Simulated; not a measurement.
# PbO splits light in two

Litharge (PbO) in the tetragonal space group P4/nmm, with a = 3.990 Å and c = 5.010 Å. The run used PBE, for independent particles, on a mesh of 8 × 8 × 6 k-points.

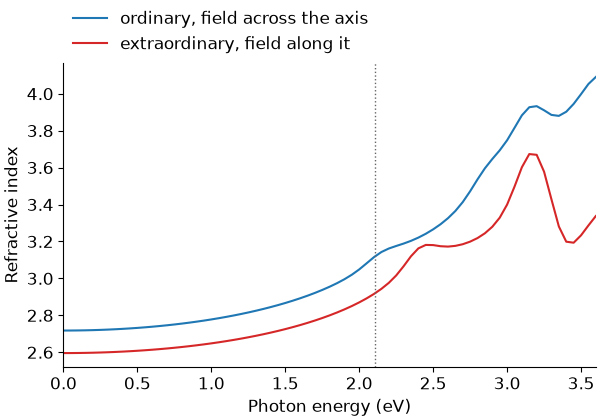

| photon energy (eV) | ordinary | extraordinary | difference |
| --- | --- | --- | --- |
| 0 | 2.718 | 2.596 | −0.122 |
| 1 | 2.778 | 2.648 | −0.130 |

In this calculation the crystal is optically negative below the gap: light polarised along the optic axis sees the lower index, and the difference far below the gap is −0.122. At 2.0 eV, just below the smallest vertical gap on the mesh of 2.11 eV, it is −0.178. The dotted line marks that gap. Local fields are left out. They act differently on the two directions and can change the difference.

Small bumps, above all near the onset, can be left over from the k-mesh. Excitons, which would raise the index near the gap, are left out. The smallest gap of all, 1.15 eV on the mesh, is indirect; the weak absorption that sets in there needs phonons and is missing here. PBE as a rule gives too small a gap, while the missing spin–orbit coupling, sizeable for Pb, as a rule widens it.

Cost of the run (SCF and optical response, PBE, PbO, 4 atoms, k-mesh 6×6×5, cutoff 420 eV, dense mesh 8×8×6): 23 s of wall time on 4 threads of Arm Neoverse V2, shared host.
